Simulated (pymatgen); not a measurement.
# X-ray and neutron powder patterns of TiCdO₃

TiCdO₃ (space group Pna2₁, No. 33), a = 5.417 Å, b = 5.348 Å and c = 7.615 Å. Both patterns were computed from this one structure by kinematic theory, for Co Kα₁ radiation (1.7890 Å) and neutrons of 2.41 Å (nuclear scattering alone). The axis Q = 4π sin θ/λ doesn’t depend on the wavelength, so lines of the same planes stand at the same place.

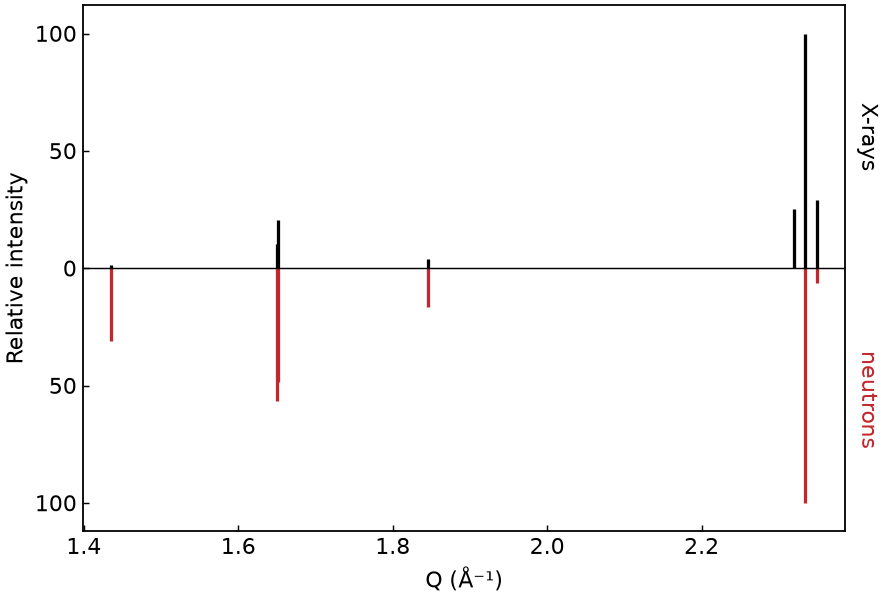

(112), at d = 2.692 Å, is the strongest line with both in the range shown. (002) goes from 10 % with X-rays to 57 % with neutrons. X-rays scatter from electrons, so Cd with 48 of them outweighs O with 8, and the atoms' scattering falls off towards high Q. Neutrons scatter from nuclei, without such a fall-off, and with scattering lengths that have nothing to do with the number of electrons: 4.9 fm for Cd, −3.4 fm for Ti and 5.8 fm for O. The negative sign of Ti means a phase opposite to that of the other nuclei. Both patterns are scaled to their strongest line in the range shown; lines under about 0.5 % are missing.

Run times and hardware (pymatgen, TiCdO3), all on 1 thread of Arm Neoverse V2, shared host:

| run | wall time |
| --- | --- |
| X-ray powder pattern | 1.3 s |
| neutron powder pattern | 1.3 s |
